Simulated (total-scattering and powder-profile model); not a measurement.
# How small crystallites broaden the lines of ZnH₂O₂

ZnH₂O₂, monoclinic, space group C2 (No. 5), with a = 5.528 Å, b = 3.326 Å, c = 4.580 Å and β = 91.6° (computed by DFT). The lines were simulated for Cu Kα₁ radiation with everything equal but the crystallites: large ones, ones of 100 nm and 5 nm, and ones with a microstrain of 0.2 %. The left panel shows the shape that the simulation gives one line, without its neighbours; the right one shows the widths of all lines.

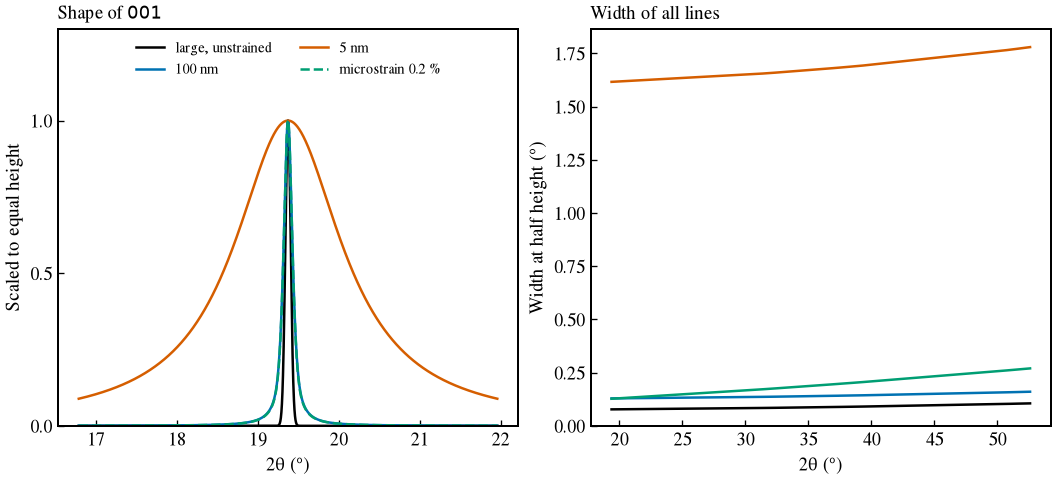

(001) at 19.4° is 0.077° wide for large, unstrained crystallites, which is the instrument's share, and 1.616° for crystallites of 5 nm. Scherrer's formula D = 0.9λ/(β cos θ), with the difference of 1.539° as β, gives 5.2 nm, close to the 5 nm put in. Microstrain, a spread of the lattice constants, broadens lines by 4ε tan θ and so acts most at high angles (0.127° to 0.270° wide over this range at 0.2 %), while the size broadens them by 1/cos θ, nearly evenly at low angles. That difference tells the two apart. Whether ZnH₂O₂ takes this structure at room conditions isn't tested here.
